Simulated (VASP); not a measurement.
# SrIr₂: electron bands, by element

SrIr₂, cubic, space group Fd3̄m (No. 227); a = 7.649 Å. A PBEsol calculation by VASP (5 × 5 × 5 k-points). The size of the dots shows how much of each state lies on each element, as shares of the weight projected on atoms.

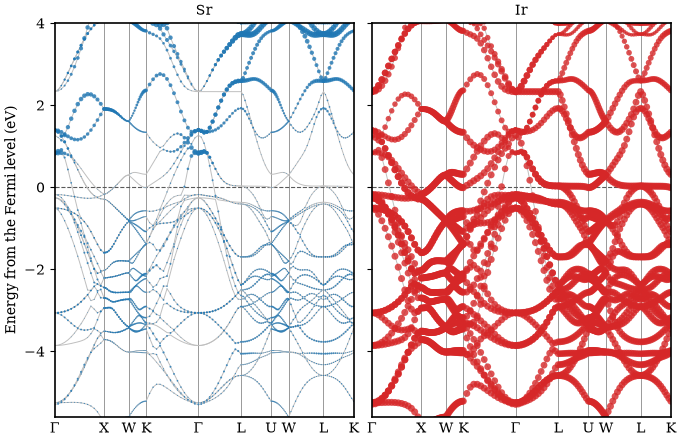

Within 0.3 eV of the Fermi level the states on these lines have 99 % of their weight on Ir and 1 % on Sr. The run leaves out spin–orbit coupling, which for Ir splits and shifts bands noticeably.

Measured cost: 65 s on 4 MPI ranks of Intel Xeon Platinum 8375C at 2.90GHz (Ice Lake), shared host (VASP, SCF and bands, PBEsol, SrIr2, 6 atoms, k-mesh 5×5×5, cutoff 400 eV).
